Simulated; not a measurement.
# Reflectivity of Cs

Cs in the cubic space group Im3̄m, with a = 6.067 Å. The program computed the response with r²SCAN, for independent particles, on a mesh of 8 × 8 × 8 k-points. The carriers enter as a Drude term with a damping of 0.10 eV, which is set by hand.

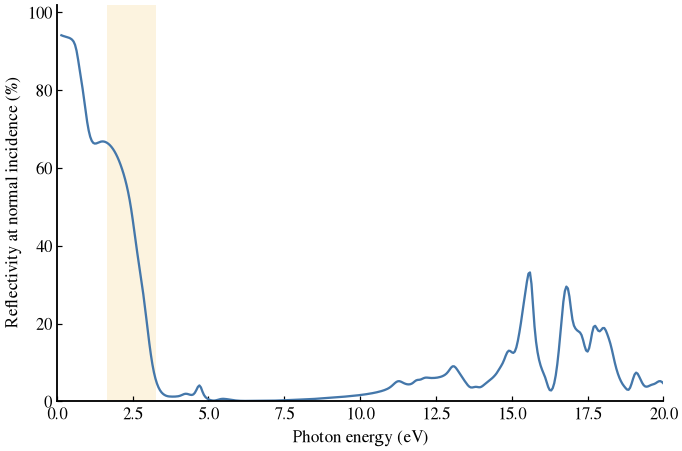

At 0.5 eV the metal reflects 93 % of the light. Within the visible range (shaded) the value runs between 6 and 66 %. Reflectivity falls under one half at 2.5 eV. The carriers alone would have a plasma energy of 3.2 eV; transitions between bands shape the curve as well.

Local fields are left out.

Measured cost: 15 s on 4 threads of Intel Xeon Platinum 8488C (Sapphire Rapids), shared host (SCF and optical response, r2SCAN, Cs, 1 atom, k-mesh 7×7×7, cutoff 500 eV, dense mesh 8×8×8).
